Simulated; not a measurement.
# MnH₂O₂ seen along its three axes

Pyrochroite (MnH₂O₂) in the trigonal space group P3̄m1, with a = 3.331 Å and c = 4.579 Å. This is the relaxed structure, by PBE with D3(BJ) dispersion.

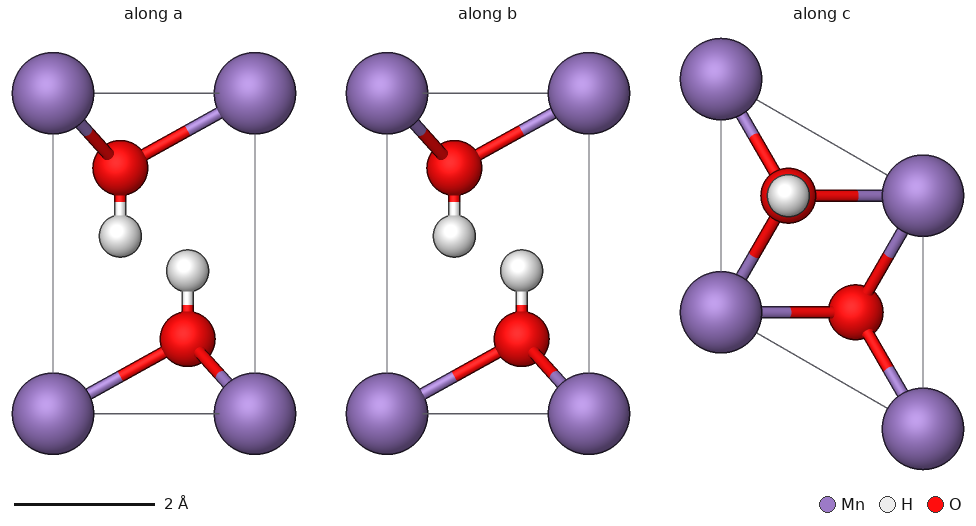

Down c the outline of the cell is a rhombus with angles of 60° and 120°, 3.33 Å on a side. The other two views show the cell's height c = 4.58 Å.

Atoms that lie behind one another merge in such a view: the 12 balls drawn show at 8 places down a, 8 places down b and 6 places down c.

The run (cell relaxation, PBE+D3(BJ), spin-polarised, MnH2O2, 5 atoms, k-mesh 9×9×6, cutoff 420 eV) took 12 s on 8 threads of Arm Neoverse V1, shared host.
